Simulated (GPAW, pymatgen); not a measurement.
# The cell of Nb₃Sn by three functionals, against the measured one

Nb₃Sn (space group Pm3̄n, No. 223), with a = 5.273 Å, as measured (Journal of the Less-Common Metals 87, 109 (1982)). The cell and the atoms were relaxed at zero pressure with three functionals in GPAW.

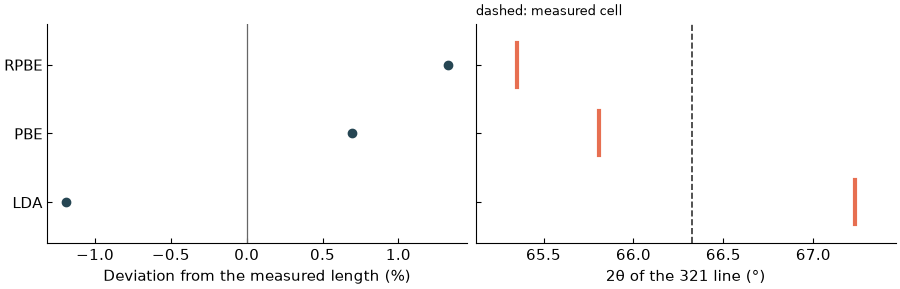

PBE comes closest to the measured volume (+2.1 %); LDA gives the smallest cell (−3.5 %) and RPBE the largest (+4.0 %). In a powder pattern that matters: with Cu Kα radiation (1.5418 Å) the (321) line stands at 66.33° for the measured cell and between 65.35° and 67.23° for the computed ones, a smaller cell giving the larger angle. The computed cells leave out thermal expansion and zero-point motion, which usually make a real cell slightly larger; the temperature of the measurement isn't recorded.

| functional | a (Å) | volume (%) |
| --- | --- | --- |
| measured | 5.273 |  |
| LDA | 5.210 | −3.5 |
| PBE | 5.310 | +2.1 |
| RPBE | 5.343 | +4.0 |

Measured cost of the runs behind these results (Nb3Sn), on shared hosts:

| program | run | level | atoms | k-mesh | cutoff | hardware | wall time |
| --- | --- | --- | --- | --- | --- | --- | --- |
| pymatgen | X-ray powder pattern | – | – | – | – | 4 threads of Arm Neoverse V2 | 1.4 s |
| GPAW | relaxation | LDA | 8 | 6×6×6 | 700 eV | 4 MPI ranks of Arm Neoverse V2 | 2.6 min |
| GPAW | relaxation | PBE | 8 | 6×6×6 | 700 eV | 4 MPI ranks of Arm Neoverse V2 | 2.4 min |
| GPAW | relaxation | RPBE | 8 | 6×6×6 | 700 eV | 4 MPI ranks of Arm Neoverse V2 | 3.3 min |
